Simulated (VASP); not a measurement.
# Zn (Zinc): energy above the lowest point against volume scale, fitted and tested on a withheld row

System: Zn (Zinc), 2 Zn in the cell, space group P6_3/mmc. From the study “Zn (Zinc): structure and properties in VASP”.

Method: PBEsol; plane waves and PAW (Zn) (VASP 6.6.1). Settings shared by all rows: PAW datasets (Zn), PAW release PBE 64, 8×8×5 k-mesh, ENCUT 400 eV, ISMEAR 1, SIGMA 0.2 eV. The k-sampling is coarse for a metal, so the Fermi level, pressures and the shape of the cell carry errors. All values are for a static lattice at zero temperature.

The table, with one value held back:

| volume scale | energy above the lowest point (meV/atom) |
| --- | --- |
| 0.94 | ? |
| 0.96 | 9.76 |
| 0.98 | 3.02 |
| 1 | 0.00 |
| 1.02 | 0.51 |
| 1.04 | 4.07 |
| 1.06 | 10.22 |

**Question.** What energy above the lowest point should the row at volume scale = 0.94 hold? Fit a suitable law to the other rows.

**Law.** Energy against volume follows the Birch–Murnaghan form, which is a polynomial in the Eulerian strain: third order, a cubic in t = (V/1)^(−2/3) − 1. In symbols, E = c0 + c1 t + c2 t² + c3 t³, with energy above the lowest point in meV/atom.

**Fit.** Least squares on 6 rows gives c0 = 0.039674, c1 = 86.8798, c2 = 9497.42 and c3 = 5126.99.

| volume scale | t | computed | fit | computed − fit |
| --- | --- | --- | --- | --- |
| 0.96 | 0.027588 | 9.76 | 9.773 | -0.013 |
| 0.98 | 0.01356 | 3.02 | 2.977 | 0.043 |
| 1 | 0 | 0.00 | 0.040 | -0.040 |
| 1.02 | -0.013115 | 0.51 | 0.522 | -0.012 |
| 1.04 | -0.025808 | 4.07 | 4.035 | 0.035 |
| 1.06 | -0.038101 | 10.22 | 10.233 | -0.013 |

The slope vanishes at t = -0.004591, so the minimum lies at V = 1 × (1 + t)^(−3/2) = 1.007.

Shape and fractional positions are held, so this modulus can lie above that of a cell free to relax.

**Prediction.** At volume scale = 0.94, t = 0.042113, so the law predicts 20.925 meV/atom. The computed value is 20.92 meV/atom, within one unit of its last digit of the prediction. The row lies beyond the fitted rows, so this is an extrapolation. The miss is of the size of the rounding of the printed values.

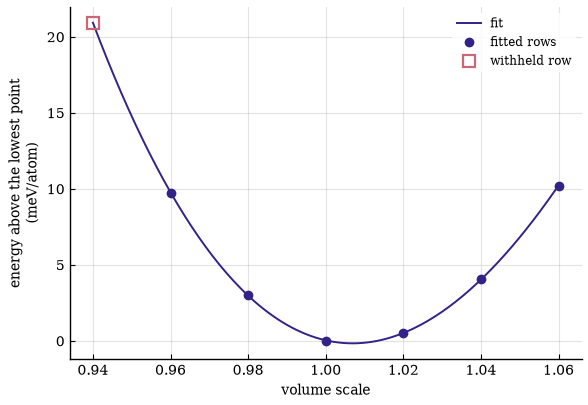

The rows, the fitted law and the withheld row.

Measured cost of this study's runs, whether or not they are used above (VASP, SCF, PBEsol, Zn, 2 atoms, k-mesh 8×8×5, cutoff 400 eV): 4 runs, 2.6 to 2.8 s each, on 2 MPI ranks of AMD EPYC 9R45 (Zen 5), shared host.

[Hosts, paths, dates, database ids (printed as entryN), source tags and the programs' standing remarks are cut or masked in the printed files.]

[A measured line is paired with the nearest computed mode of its activity, which favours agreement.]

[In band tables of VASP the shares of atoms and orbitals are scaled to a sum of 1 inside the atoms' spheres.]
